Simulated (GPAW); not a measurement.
# The K absorption edge of Be, by direction of the field

Beryllium (Be) (space group P6₃/mmc, No. 194), with a = 2.285 Å and c = 3.584 Å. Nearest to the absorbing atom are 12 Be at 2.23 to 2.29 Å. GPAW gave the spectrum, with revPBE and dipole transitions into the empty bands. One of the 32 atoms of the repeated cell carries a core hole, and the excited electron sits in the lowest empty state. The lines are broadened by a Gaussian of 0.9 eV full width that widens to 3.5 eV at 25 eV.

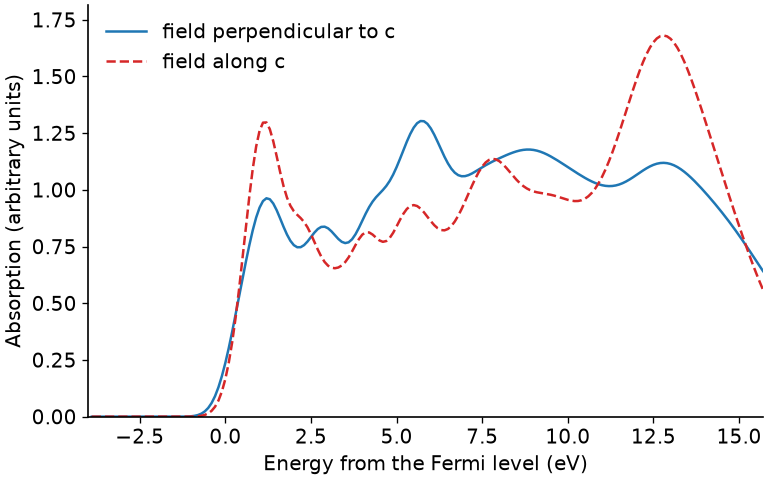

The highest maximum belongs to the field along c, at 12.8 eV; the curve for the field perpendicular to c peaks at 5.7 eV with 78 % of that height. At a K edge the field picks out the empty p states that point along it, so the difference shows how these are oriented. The curves are means over the equivalent atoms of the cell. With holes 7.0 Å apart the shape may not be converged with the size of the cell.

Unless a measurement is named, the values are calculated.

What the underlying runs cost (GPAW, revPBE, Be, cutoff 430 eV), all on 4 MPI ranks of Arm Neoverse V2, shared host:

| run | atoms | k-mesh | spectrum's k-mesh | empty bands | core hole | wall time |
| --- | --- | --- | --- | --- | --- | --- |
| SCF | 2 | 12×12×7 | – | – | – | 4 s |
| core-level spectrum | 32 | 5×5×5 | 6×6×6 | 157 | XCH | 15 min |
